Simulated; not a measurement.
## Single-point calculation, with input and output: SiC

The run: single-point calculation of SiC (P6₃mc, 4 atoms in the cell). Method and program: DFT, PBE, plane waves, PAW, no spin polarisation.

The structure derives from an entry of the Crystallography Open Database. Figures and captions count atoms from 1; the log counts them from 0 in places.

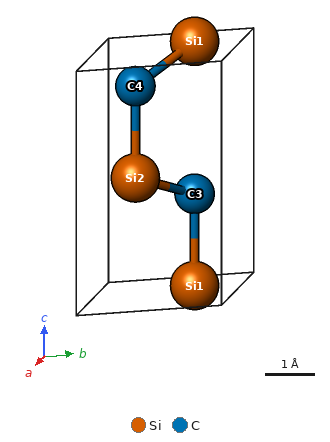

Figure 1. The structure (ball-and-stick view of the cell of the calculation, seen slightly off an axis; atoms are numbered from 1 in the order of the input). Near neighbours in the crystal (not all of them lie inside the picture): Si has 4 C at 1.91 to 1.93 Å; C has 4 Si at 1.91 to 1.93 Å.

### Summary

- outcome: converged
- space group (tolerance 0.01 Å): P6₃mc (186)
- electrons treated: 16
- free energy: −1774.2854 eV
- Fermi energy: 10.248 eV
- gap on the k-point mesh: 2.36 eV
- pressure: −5.92 GPa
- largest force (length of the vector): 0.002 eV/Å
- hardware: 1 thread of Arm Neoverse V2, 24 GiB of memory available, shared host
- wall time: 18 s
- peak memory: 0.6 GiB

### Remarks

Settings chosen away from the usual ones: basis.ecutrho_ratio set to 12; crystal.symmetry set to {"detect": false}; basis.ecutwfc removed. The cell is under a tension of 5.9 GPa at this level, so it is not at its equilibrium volume.

### The input
```yaml
crystal:
  lattice:
    - [3.1223800941, 0.0, 0.0]
    - [-1.561190047, 2.7040604818, 0.0]
    - [0.0, 0.0, 5.1242621593]
  atoms:
    - { symbol: Si, position: [0.3333333333, 0.6666666667, 0.0045635119] }
    - { symbol: Si, position: [0.6666666667, 0.3333333333, 0.5045635119] }
    - { symbol: C, position: [0.3333333333, 0.6666666667, 0.3804364881] }
    - { symbol: C, position: [0.6666666667, 0.3333333333, 0.8804364881] }
  symmetry: { detect: false }
basis:
  ecutrho_ratio: 12
kpoints:
  mp_grid: { grid: [12, 12, 6] }
hamiltonian:
  xc: pbe
scf:
  occupations: { method: gaussian, width: 0.02 }
output:
  forces: true
  eigenvalues: true
  stress: true
```

Launched with:
```bash
dft run input.yaml --threads 1 --pin off --max-ram 2560MiB --backend cpu --events-out ev --progress --plain --runs-dir out
```

### Output
```
Engine: dft, aarch64-unknown-linux-gnu
Pseudopotentials: kind: paw
Pseudopotential: Si, paw, valence charge 4, recommended cutoff 420 eV (normal), Si.paw
Pseudopotential: C, paw, valence charge 4, recommended cutoff 420 eV (normal), C.paw
Functional definition: PBE
  parameter kappa = 0.804
  parameter beta = 0.06672455060314922
  exchange = pbe_x(kappa = kappa, mu = beta*pi^2/3)
  correlation = pbe_c(beta = beta)
Crystal: 4 atoms, lattice volume = 43.265 Å³
Basis set: ecut = 420 eV, 833 PW (Γ), exchange–correlation on 80×80×120 points (8 copies of the dense FFT grid, shifted against one another)
Bands: 12, of which v1, the nominal top of the filled ones, is band 8 counted from 1 (7 counted from 0)
Symmetry: 1 space group operations
k-points: 436 of 864 (time reversal used)
Non-local potential: Si, projectors of the file, l = 0: 2, l = 1: 2, l = 2: 2
Non-local potential: C, projectors of the file, l = 0: 2, l = 1: 2, l = 2: 1
PAW form: soft (Blöchl's): semilocal exchange-correlation on the pseudo side does not see the compensation charge
PAW one-centre angular grid: Si, 110 points (default); XC on 64 Gauss nodes
PAW one-centre angular grid: C, 110 points (default); XC on 64 Gauss nodes
Initial density: superposition of atomic densities (neutral atoms: chi_scale 0, normalization atom), corrected by the library's trained network
Initial wavefunctions: pseudopotential atomic-orbital guess
Functional: x = pbe(κ = 0.804, μ = 0.2195149727645171), c = pbe(β = 0.06672455060314922)
SCF iter   1: F=—  HF=-1774.285720 eV  |F-HF|=—  |Δ(HF+E_count)|=         —  Δρ=2.84e-3  dr2=3.86e-3  ethr=1.77e-3  ⟨swp⟩=5.8  Hψ=36048  notcnv=0
preconditioner: auto → none  [insulator: Δε(μ)=2.327 eV  Ē_g=11.588 eV  σ=0.020 eV  W_gap=1.00  n_scr=2 (ndim 8)  ℏωp=22.6 eV  f_vac=0.000  D(μ)=0.00/eV (n_scr^D=0)  ε∞_Penn≈4.8]
SCF iter   2: F=—  HF=-1774.285368 eV  |F-HF|=—  |Δ(HF+E_count)|=   3.52e-4  Δρ=1.02e-3  dr2=3.12e-4  ethr=2.41e-5  ⟨swp⟩=2.6  Hψ=13899  notcnv=0
SCF iter   3: F=—  HF=-1774.285358 eV  |F-HF|=—  |Δ(HF+E_count)|=   9.97e-6  Δρ=4.14e-4  dr2=3.11e-5  ethr=1.95e-6  ⟨swp⟩=2.0  Hψ=7955  notcnv=0
SCF iter   4: F=—  HF=-1774.285405 eV  |F-HF|=—  |Δ(HF+E_count)|=   4.68e-5  Δρ=6.48e-5  dr2=8.47e-7  ethr=1.94e-7  ⟨swp⟩=2.5  Hψ=8809  notcnv=0
iter 5 did not close the SCF: its close was put off for the readings that it lacked (scf_convergence_deferred on its scf_iter line)
SCF iter   5: F=-1774.285406 eV  HF=-1774.285406 eV  |F-HF|=1.07e-8  |Δ(HF+E_count)|=   1.41e-6  Δρ=4.86e-6  dr2=4.21e-9  ethr=5.29e-9  ⟨swp⟩=2.0  Hψ=8514  notcnv=0
SCF iter   6: F=-1774.285406 eV  HF=-1774.285406 eV  |F-HF|=4.26e-10  |Δ(HF+E_count)|=   1.24e-8  Δρ=1.19e-6  dr2=8.97e-10  ethr=2.63e-11  ⟨swp⟩=2.0  Hψ=17594  notcnv=0
SCF 1 converged in 6 iterations: F = -1774.285406 eV  dr2 = 8.97e-10
  greatest PAW one-centre occupation: 0.640 electrons in one spin orbital (limit 2), on the C atom at site 3 (counted from 0), in its partial waves of l = 0
SCF converged after 6 iterations
Free energy (F): -1774.285406 eV
Harris-Foulkes:  -1774.285406 eV  (|F-HF|=4.26e-10)
Internal energy: -1774.285406 eV  (E = F + TS)
E sigma→0 (E₀):  -1774.285406 eV
Fermi energy:    10.248187 eV
--- Per-component energies (eV) ---
  E_band       = 50.488441
  E_kinetic    = 266.856520
  E_local      = -215.998133  (includes V_loc(G=0)·N_el)
  E_nonlocal   = 102.584642
  E_hartree    = 65.911309
  E_xc         = -209.506469
  E_vxc        = -216.787834  (∫ρ·V_xc dr)
  E_paw        = -1223.754895  (= ΣΔE_a)
  E_vpaw       = -17.989263  (= ΣTr[D̂ρ^β])
  E_aug_tail   = 0.000000  (compensation charges beyond the density's cutoff)
  E_ewald      = -560.378379
  E_smearing   = -0.000000  (= −TS)
  E_closure    = -0.000000  (closes the sum)
  Σ components = -1774.285406   (vs F -1774.285406, Δ=0.00e0)
--- Forces (eV/Å), atoms counted from 1 ---
  atom   1  Si     0.00000005    -0.00000024    -0.00219733
  atom   2  Si     0.00000000     0.00000025    -0.00217006
  atom   3  C     -0.00000004    -0.00000039     0.00220801
  atom   4  C     -0.00000015     0.00000037     0.00215476
  max |Σ_I F_I| component: 4.62e-6 eV/Å
--- Stress (GPa, compression-positive) ---
       -5.961267       0.000000       0.000000
        0.000000      -5.961265       0.000000
        0.000000       0.000000      -5.830955
  P = ⅓ Tr σ = -5.9178 GPa (-59.178 kbar)
--- Band table (eV; the first three rows and the last of 436) ---
  k-point 0: bands = ["-6.1443", "-2.7422", "0.6269", "7.7753", "7.7753", "8.9635", "9.0689", "9.0689", "13.4960", "14.7838", "15.4778", "15.4778"]
  k-point 1: bands = ["-6.0133", "-3.2479", "1.3470", "7.8494", "7.8494", "8.2285", "8.9673", "8.9673", "13.6206", "15.3293", "15.5323", "15.5323"]
  k-point 2: bands = ["-5.6245", "-4.1581", "2.8862", "6.5983", "8.0601", "8.0601", "8.7025", "8.7025", "13.9887", "15.3142", "15.7480", "15.7480"]
  k-point 435: bands = ["-2.1365", "-2.1365", "1.0108", "1.0108", "6.6875", "6.6875", "6.7884", "6.7884", "12.2572", "12.2572", "14.1412", "14.1412"]
```

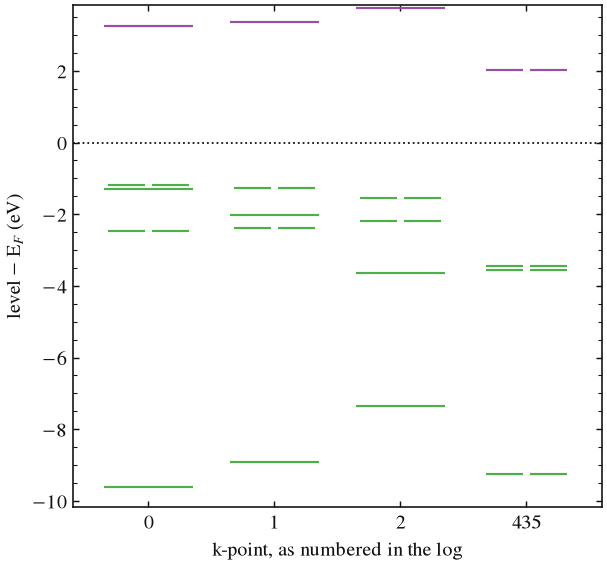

Figure 2. Kohn–Sham levels near the Fermi level (dotted) at the few k-points that the log prints; levels within 0.02 eV of each other stand side by side. Among these points the highest filled and lowest empty levels are 3.19 eV apart; the gap on the full mesh, 2.36 eV, has an edge at a point that isn't printed.
